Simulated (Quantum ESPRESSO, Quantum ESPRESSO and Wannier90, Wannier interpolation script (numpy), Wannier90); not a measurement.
## Mo: intrinsic spin Hall effect

How well does Mo turn a charge current into a spin current?

Main program and level: Quantum ESPRESSO and Wannier90; PBE, plane waves, spinors with spin–orbit coupling; Wannier interpolation.

### Step 1. Set-up

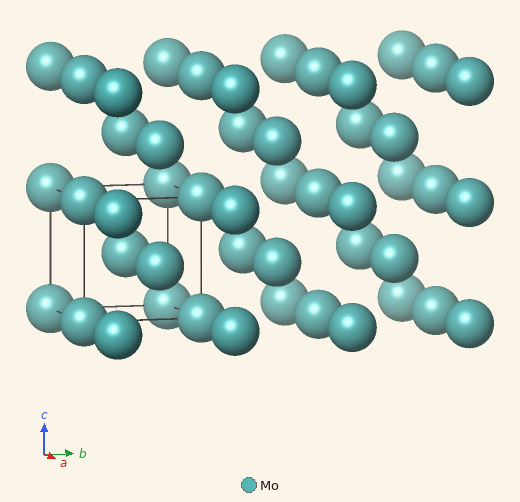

The starting structure, seen slightly off an axis (molybdenum teal). 2×3×2 cells are drawn. This picture shows the conventional cell, with its axes. Some periodic images of atoms are drawn too.

Coordinates:

```cif
data_structure
_symmetry_space_group_name_H-M 'Im-3m'
_symmetry_Int_Tables_number 229
_cell_length_a 3.1468
_cell_length_b 3.1468
_cell_length_c 3.1468
_cell_angle_alpha 90.000
_cell_angle_beta 90.000
_cell_angle_gamma 90.000
_cell_volume 31.16
loop_
_atom_site_label
_atom_site_type_symbol
_atom_site_symmetry_multiplicity
_atom_site_Wyckoff_symbol
_atom_site_fract_x
_atom_site_fract_y
_atom_site_fract_z
_atom_site_occupancy
Mo1 Mo 2 a 0.00000 0.00000 0.00000 1
```

The cell is taken from the Crystallography Open Database. 

### Step 2. SCF on spinors

A spin Hall current needs spin–orbit coupling here, so the states are spinors from the start. The run fixes the density and the energy scale for the windows of the Wannier step.

File scf.in:

```
&control
  calculation = 'scf', prefix = 'w', outdir = './tmp', pseudo_dir = './pseudo'
/
&system
  ibrav = 0, nat = 1, ntyp = 1
  ecutwfc = 68
  occupations = 'smearing', smearing = 'fd', degauss = 0.003675
  nbnd = 29
  noncolin = .true., lspinorb = .true.
/
&electrons
  conv_thr = 1e-09, mixing_beta = 0.4, mixing_mode = 'plain', electron_maxstep = 100
/
CELL_PARAMETERS angstrom
 -1.57341500 1.57341500 1.57341500
 1.57341500 -1.57341500 1.57341500
 1.57341500 1.57341500 -1.57341500
ATOMIC_SPECIES
 Mo 1.0 Mo.upf
ATOMIC_POSITIONS crystal
 Mo 0.00000000 0.00000000 0.00000000
K_POINTS automatic
 9 9 9 0 0 0
```

Run with:

```
$ OMP_NUM_THREADS=1 mpirun -n 4 pw.x -nk 4 -in scf.in > scf.out
```

The log of the run:

```text
[excerpt: banner, timings and solver notes left out]
Program PWSCF v.7.5 starts
     bravais-lattice index     =            0
     lattice parameter (alat)  =       5.1499  a.u.
     unit-cell volume          =     105.1445 (a.u.)^3
     number of atoms/cell      =            1
     number of atomic types    =            1
     number of electrons       =        14.00
     number of Kohn-Sham states=           29
     kinetic-energy cutoff     =      68.0000  Ry
     charge density cutoff     =     272.0000  Ry
     scf convergence threshold =      1.0E-09
     mixing beta               =       0.4000
     number of iterations used =            8  plain     mixing
     Exchange-correlation= PBE
                           (   1   4   3   4   0   0   0)
     Non magnetic calculation with spin-orbit
     celldm(1)=   5.149947  celldm(2)=   0.000000  celldm(3)=   0.000000
     celldm(4)=   0.000000  celldm(5)=   0.000000  celldm(6)=   0.000000
     crystal axes: (cart. coord. in units of alat)
               a(1) = (  -0.577350   0.577350   0.577350 )
               a(2) = (   0.577350  -0.577350   0.577350 )
               a(3) = (   0.577350   0.577350  -0.577350 )
     reciprocal axes: (cart. coord. in units 2 pi/alat)
               b(1) = ( -0.000000  0.866025  0.866025 )
               b(2) = (  0.866025 -0.000000  0.866025 )
               b(3) = (  0.866025  0.866025  0.000000 )
     PseudoPot. # 1 for Mo read from file:
     ./pseudo/Mo.upf
     Pseudo is Norm-conserving + core correction, Zval = 14.0
     Generated using ONCVPSP code by D. R. Hamann
     atomic species   valence    mass     pseudopotential
     Mo               14.00     1.00000     Mo( 1.00)
     48 Sym. Ops., with inversion, found
   Cartesian axes
     site n.     atom                  positions (alat units)
         1        Mo     tau(   1) = (   0.0000000   0.0000000   0.0000000  )
     number of k points=    35  Fermi-Dirac smearing, width (Ry)=  0.0037
                       cart. coord. in units 2pi/alat
        k(    1) = (   0.0000000   0.0000000   0.0000000), wk =   0.0013717
        k(    2) = (   0.0962250   0.0962250   0.0000000), wk =   0.0164609
        k(    3) = (   0.1924501   0.1924501   0.0000000), wk =   0.0164609
        k(    4) = (   0.2886751   0.2886751   0.0000000), wk =   0.0164609
        k(    5) = (   0.3849002   0.3849002   0.0000000), wk =   0.0164609
        k(    6) = (   0.1924501   0.0962250   0.0962250), wk =   0.0329218
        k(    7) = (   0.2886751   0.1924501   0.0962250), wk =   0.0658436
        k(    8) = (   0.3849002   0.2886751   0.0962250), wk =   0.0658436
[... cut ...]
    25.0576  25.0576  30.3579  30.3579  31.9729  31.9729  34.0315  34.0315
    40.1022  40.1022  41.1057  41.1057  45.3523
          k =-0.0000-0.0000 0.5774 (   984 PWs)   bands (ev):
   -39.4499 -39.4499 -15.5508 -15.5508 -13.1637 -13.1637 -13.0183 -13.0183
    17.2743  17.2743  17.5657  17.5657  22.0823  22.0823  22.2464  22.2464
    23.7409  23.7409  26.5688  26.5688  36.2129  36.2129  36.6394  36.6394
    37.9183  37.9183  40.9941  40.9941  47.8338
          k = 0.0000-0.0962 0.6736 (   992 PWs)   bands (ev):
   -39.4034 -39.4034 -15.6329 -15.6329 -13.2780 -13.2780 -13.0841 -13.0841
    16.7198  16.7198  17.0429  17.0429  22.4818  22.4818  22.9224  22.9224
    25.2804  25.2804  28.8974  28.8974  32.9062  32.9062  34.0753  34.0753
    39.9979  39.9979  41.3548  41.3548  45.3878
          k =-0.7698-0.0962-0.0962 (   997 PWs)   bands (ev):
   -39.3816 -39.3816 -15.6656 -15.6656 -13.3056 -13.3056 -13.1403 -13.1403
    16.5499  16.5499  16.5614  16.5614  22.6420  22.6420  24.8122  24.8122
    24.8586  24.8586  31.0850  31.0850  31.5491  31.5491  31.8114  31.8114
    41.5184  41.5184  41.5378  41.5378  43.2671
          k = 0.0000 0.0000 0.7698 (  1008 PWs)   bands (ev):
   -39.3610 -39.3610 -15.6934 -15.6934 -13.2731 -13.2731 -13.2500 -13.2500
    16.1391  16.1391  16.2308  16.2308  24.6534  24.6534  24.7976  24.7976
    25.2446  25.2446  29.7928  29.7928  31.4213  31.4213  31.8263  31.8263
    41.2075  41.2075  42.0476  42.0476  42.5519
     the Fermi energy is    21.4331 ev
!    total energy              =    -140.54741425 Ry
     estimated scf accuracy    <          3.2E-11 Ry
     smearing contrib. (-TS)   =      -0.00039763 Ry
     internal energy E=F+TS    =    -140.54701662 Ry
     The total energy is F=E-TS. E is the sum of the following terms:
     one-electron contribution =     -17.64193327 Ry
     hartree contribution      =      17.68026406 Ry
     xc contribution           =     -20.63711897 Ry
     ewald contribution        =    -119.94822844 Ry
     convergence has been achieved in   8 iterations
     XML data file, charge density, pseudopotentials, collected wavefunctions
     Called by init_run:
     Called by electrons:
     Called by c_bands:
     Called by *egterg:
     Called by h_psi:
                                        0.00s GPU  (     295 calls)
     General routines
     Parallel routines
=------------------------------------------------------------------------------=
   JOB DONE.
=------------------------------------------------------------------------------=
=------------------------------------------------------------------------------=
   JOB DONE.
=------------------------------------------------------------------------------=
```

Elapsed: 4.9 s, on 4 MPI ranks of Intel Xeon 6975P-C (Granite Rapids), shared host.

This step gave:

```
Fermi energy : 21.43 eV
```

The run, held to time reversal, converged; its Fermi energy lies at 21.43 eV on this program's zero.

### Step 3. States along a path

A path that lies mostly off the mesh serves as the test of the interpolation.

File bands.in:

```
&control
  calculation = 'bands', prefix = 'w', outdir = './tmp', pseudo_dir = './pseudo', verbosity = 'low'
/
&system
  ibrav = 0, nat = 1, ntyp = 1
  ecutwfc = 68
  occupations = 'smearing', smearing = 'fd', degauss = 0.003675
  nbnd = 29
  noncolin = .true., lspinorb = .true.
/
&electrons
  conv_thr = 1e-09, mixing_beta = 0.4, mixing_mode = 'plain', electron_maxstep = 100, diago_full_acc = .true.
/
CELL_PARAMETERS angstrom
 -1.57341500 1.57341500 1.57341500
 1.57341500 -1.57341500 1.57341500
 1.57341500 1.57341500 -1.57341500
ATOMIC_SPECIES
 Mo 1.0 Mo.upf
ATOMIC_POSITIONS crystal
 Mo 0.00000000 0.00000000 0.00000000
K_POINTS crystal_b
6
 0.00000000 0.00000000 0.00000000 10
 0.50000000 -0.50000000 0.50000000 10
 0.00000000 -0.00000000 0.50000000 10
 0.00000000 0.00000000 0.00000000 10
 0.25000000 0.25000000 0.25000000 10
 0.50000000 -0.50000000 0.50000000 10
```

Run with:

```
$ OMP_NUM_THREADS=1 mpirun -n 4 pw.x -nk 4 -in bands.in > bands.out
```

The log of the run:

```text
[excerpt: banner, timings and solver notes left out]
[banner, memory and clock lines left out]
     bravais-lattice index     =            0
     lattice parameter (alat)  =       5.1499  a.u.
     unit-cell volume          =     105.1445 (a.u.)^3
     number of atoms/cell      =            1
     number of atomic types    =            1
     number of electrons       =        14.00
     number of Kohn-Sham states=           29
     kinetic-energy cutoff     =      68.0000  Ry
     charge density cutoff     =     272.0000  Ry
     Exchange-correlation= PBE
[...]
25.3764  25.3764  30.3850  30.3850  30.9972  30.9972  31.1559  31.1559
    41.6851  41.6851  42.0315  42.0315  42.0359
          k = 0.0000 0.8660 0.0000 (   976 PWs)   bands (ev):
   -39.3494 -39.3494 -15.7105 -15.7105 -13.2812 -13.2812 -13.2812 -13.2812
    15.9938  15.9938  15.9938  15.9938  25.3916  25.3916  25.3916  25.3916
    25.5930  25.5930  30.0914  30.0914  30.8189  30.8189  30.8189  30.8189
    41.2188  41.2188  42.1947  42.1947  42.1947
     XML data file, pseudopotentials, collected wavefunctions
                                        0.00s GPU  (     469 calls)
                                        0.00s GPU  (     469 calls)
```

Run time: 5 s. Hardware: 4 MPI ranks.

### Step 4. States on the Wannier mesh

This interface needs every point of a uniform mesh, without symmetry, and many empty states for the outer window.

File nscf.in:

```
&control
  calculation = 'nscf', prefix = 'w', outdir = './tmp', pseudo_dir = './pseudo', verbosity = 'low'
/
&system
  ibrav = 0, nat = 1, ntyp = 1
  ecutwfc = 68
  occupations = 'smearing', smearing = 'fd', degauss = 0.003675
  nbnd = 46
  noncolin = .true., lspinorb = .true.
  nosym = .true., noinv = .true.
/
&electrons
  conv_thr = 1e-09, mixing_beta = 0.4, mixing_mode = 'plain', electron_maxstep = 100, diago_full_acc = .true.
/
CELL_PARAMETERS angstrom
 -1.57341500 1.57341500 1.57341500
 1.57341500 -1.57341500 1.57341500
 1.57341500 1.57341500 -1.57341500
ATOMIC_SPECIES
 Mo 1.0 Mo.upf
ATOMIC_POSITIONS crystal
 Mo 0.00000000 0.00000000 0.00000000
K_POINTS crystal
216
 0.0000000000 0.0000000000 0.0000000000 0.00462963
 0.0000000000 0.0000000000 0.1666666667 0.00462963
 0.0000000000 0.0000000000 0.3333333333 0.00462963
 ... (the rest of the uniform mesh)
```

Run with:

```
$ OMP_NUM_THREADS=1 mpirun -n 4 pw.x -nk 4 -in nscf.in > nscf.out
```

The log of the run:

```text
[excerpt: banner, timings and solver notes left out]
[banner, memory and clock lines left out]
     bravais-lattice index     =            0
     lattice parameter (alat)  =       5.1499  a.u.
     unit-cell volume          =     105.1445 (a.u.)^3
     number of atoms/cell      =            1
     number of atomic types    =            1
     number of electrons       =        14.00
     number of Kohn-Sham states=           46
     kinetic-energy cutoff     =      68.0000  Ry
     charge density cutoff     =     272.0000  Ry
[...]
Dense  grid:     7935 G-vectors     FFT dimensions: (  27,  27,  27)
     The potential is recalculated from file :
     ./tmp/w.save/charge-density
     Starting wfcs are   20 randomized atomic wfcs +   26 random wfcs
     Band Structure Calculation
     End of band structure calculation
     Number of k-points >= 100: set verbosity='high' to print the bands.
     the Fermi energy is    21.4245 ev
     (compare with:    21.4331 eV, computed in scf)
     XML data file, pseudopotentials, collected wavefunctions
                                        0.00s GPU  (    1899 calls)
                                        0.00s GPU  (    1899 calls)
```

It took 34 s on 4 MPI ranks.

### Step 5. The interface to Wannier90

Overlaps between neighbouring points give spreads and the position operator; the spin matrices serve the spin current.

File pw2wan.in:

```
&inputpp
  outdir = './tmp', prefix = 'w', seedname = 'w'
  write_mmn = .true., write_amn = .true., write_spn = .true., spn_formatted = .true.
/
```

Run with:

```
$ OMP_NUM_THREADS=1 mpirun -n 4 pw2wannier90.x -in pw2wan.in > pw2wannier90.out
```

The log of the run:

```text
[excerpt: banner, timings and solver notes left out]
[banner, memory and clock lines left out]
     Reading nscf_save data
     ./tmp/w.save/
     IMPORTANT: XC functional enforced from input :
     Exchange-correlation= PBE
                           (   1   4   3   4   0   0   0)
     Any further DFT definition will be discarded
     Please, verify this is what you really want
     Reading collected, re-writing distributed wavefunctions
      Spin CASE ( non-collinear )
  Wannier mode is: standalone
  -----------------
  *** Reading nnkp
  -----------------
[...]
0.000000    0.000000    0.000000  1  1  1    1.000000
[... cut ...]
  *** Compute  A projections
  Number of local k points =      216
  AMN calculated
  ---------------
  *** Compute  M
  ---------------
  Number of local k points =      216
  MMN calculated
  ------------------
  *** Compute  Spin
  ------------------
  Number of local k points =      216
  SPIN calculated
  *** Orbital terms are not computed
  *** SHC terms are not computed
  ----------------
  *** Write bands
  ----------------
  *** Plot info is not printed
  *** Parity info is not printed
  ------------
  *** Stop pp
  ------------
     Internal routines:
     Internal routines:
```

It took 18 s on 4 MPI ranks.

### Step 6. Wannier90

The subspace is chosen for smoothness across the zone with the frozen states kept; with no localisation steps the functions are the projections of the trial orbitals on that subspace.

File w.win:

```
num_wann = 18
num_bands = 38
exclude_bands = 1-8
dis_win_max = 62.33
dis_froz_max = 24.43
dis_num_iter = 100
dis_conv_tol = 1e-7
dis_mix_ratio = 0.8
num_iter = 0
conv_tol = 1e-6
conv_window = 4
num_print_cycles = 50
guiding_centres = true
spinors = true
spn_formatted = true
write_u_matrices = true
begin projections
f=0.000000,0.000000,0.000000:s;p;d
end projections
begin unit_cell_cart
ang
 -1.57341500 1.57341500 1.57341500
 1.57341500 -1.57341500 1.57341500
 1.57341500 1.57341500 -1.57341500
end unit_cell_cart
begin atoms_frac
Mo 0.00000000 0.00000000 0.00000000
end atoms_frac
mp_grid = 6 6 6
begin kpoints
 0.0000000000 0.0000000000 0.0000000000
 0.0000000000 0.0000000000 0.1666666667
 0.0000000000 0.0000000000 0.3333333333
 ... (the rest of the uniform mesh)
end kpoints
```

Run with:

```
$ OMP_NUM_THREADS=1 mpirun -n 4 wannier90.x w > wannier90.out
```

The log of the run:

```text
[excerpt: banners, tables of k-points and intermediate centres left out]
                                    SYSTEM
                                    ------
                              Lattice Vectors (Ang)
                    a_1    -1.573415   1.573415   1.573415
                    a_2     1.573415  -1.573415   1.573415
                    a_3     1.573415   1.573415  -1.573415
                   Unit Cell Volume:      15.58080  (Ang^3)
                        Reciprocal-Space Vectors (Ang^-1)
                    b_1    -0.000000   1.996671   1.996671
                    b_2     1.996671  -0.000000   1.996671
                    b_3     1.996671   1.996671   0.000000
 *----------------------------------------------------------------------------*
 |   Site       Fractional Coordinate          Cartesian Coordinate (Ang)     |
 +----------------------------------------------------------------------------+
 | mo   1   0.00000   0.00000   0.00000   |    0.00000   0.00000   0.00000    |
 *----------------------------------------------------------------------------*
                                ------------
                                K-POINT GRID
                                ------------
             Grid size =  6 x  6 x  6      Total points =  216
 *---------------------------------- MAIN ------------------------------------*
 |  Number of Wannier Functions               :                18             |
 |  Number of Objective Wannier Functions     :                18             |
 |  Number of input Bloch states              :                38             |
 |  Output verbosity (1=low, 5=high)          :                 1             |
[... cut ...]
 |  Iter     Omega_I(i-1)      Omega_I(i)      Delta (frac.)    Time   |<-- DIS
 +---------------------------------------------------------------------+<-- DIS
[... further iterations ...]
             <<<      Delta < 1.000E-07  over  3 iterations     >>>
             <<< Disentanglement convergence criteria satisfied >>>
        Final Omega_I    16.46863487 (Ang^2)
 +----------------------------------------------------------------------------+
 Writing checkpoint file w.chk... done
 *------------------------------- WANNIERISE ---------------------------------*
[... further iterations ...]
 | Iter  Delta Spread     RMS Gradient      Spread (Ang^2)  |<-- CONV
 +--------------------------------------------------------------------+<-- CONV
 Initial State
      0     0.278E+02     0.0000000000       27.7935930572  <-- CONV
 Final State
  WF centre and spread    1  ( -0.000000,  0.000000, -0.000000 )     2.21529349
  WF centre and spread    2  (  0.000000, -0.000000, -0.000000 )     2.21529349
  WF centre and spread    3  ( -0.000000,  0.000000,  0.000000 )     2.29491390
  WF centre and spread    4  ( -0.000000, -0.000000, -0.000000 )     2.29491390
  WF centre and spread    5  (  0.000000,  0.000000, -0.000000 )     2.29492507
  WF centre and spread    6  (  0.000000, -0.000000,  0.000000 )     2.29492507
  WF centre and spread    7  ( -0.000000,  0.000000, -0.000000 )     2.29492507
  WF centre and spread    8  ( -0.000000,  0.000000,  0.000000 )     2.29492507
  WF centre and spread    9  ( -0.000000, -0.000000, -0.000000 )     1.02793793
  WF centre and spread   10  ( -0.000000, -0.000000,  0.000000 )     1.02793793
  WF centre and spread   11  ( -0.000000, -0.000000, -0.000000 )     0.91362099
  WF centre and spread   12  ( -0.000000, -0.000000, -0.000000 )     0.91362099
  WF centre and spread   13  ( -0.000000,  0.000000, -0.000000 )     0.91362099
  WF centre and spread   14  ( -0.000000, -0.000000,  0.000000 )     0.91362099
  WF centre and spread   15  ( -0.000000, -0.000000, -0.000000 )     1.02793809
  WF centre and spread   16  ( -0.000000, -0.000000, -0.000000 )     1.02793809
  WF centre and spread   17  ( -0.000000,  0.000000, -0.000000 )     0.91362100
  WF centre and spread   18  ( -0.000000, -0.000000,  0.000000 )     0.91362100
  Sum of centres and spreads (  0.000000,  0.000000, -0.000000 )    27.79359306
         Spreads (Ang^2)       Omega I      =    16.468634871
        ================       Omega D      =     0.000288527
                               Omega OD     =    11.324669659
    Final Spread (Ang^2)       Omega Total  =    27.793593057
 Writing checkpoint file w.chk... done
 *---------------------------------------------------------------------------*
 |                               PLOTTING                                    |
 *---------------------------------------------------------------------------*
 All done: wannier90 exiting
```

Numbers from this step:

- gauge-invariant spread: 16.47 Å²
- diagonal spread: 2.89e-4 Å²
- off-diagonal spread: 11.32 Å²
- total spread: 27.79 Å²

(Part 1 of 2 ends here.)

[Logs and program files are shortened in this print: banners, set-up blocks, solver, clock and traceback lines can be left out without a mark of their own.]

[Logs are printed without paths, hosts, clocks, repeated set-up lines and the standing remarks that a program may print on its own settings, such as how far it seeks lower states.]

[Hosts, paths, dates, database ids (printed as entryN), source tags and the programs' standing remarks are cut or masked in the printed files.]

[Where a cell is said to come from a database of computed structures, the database is the Materials Project.]

[Lattice constants of own cells that a recipe calls measured were typed without a cited source.]
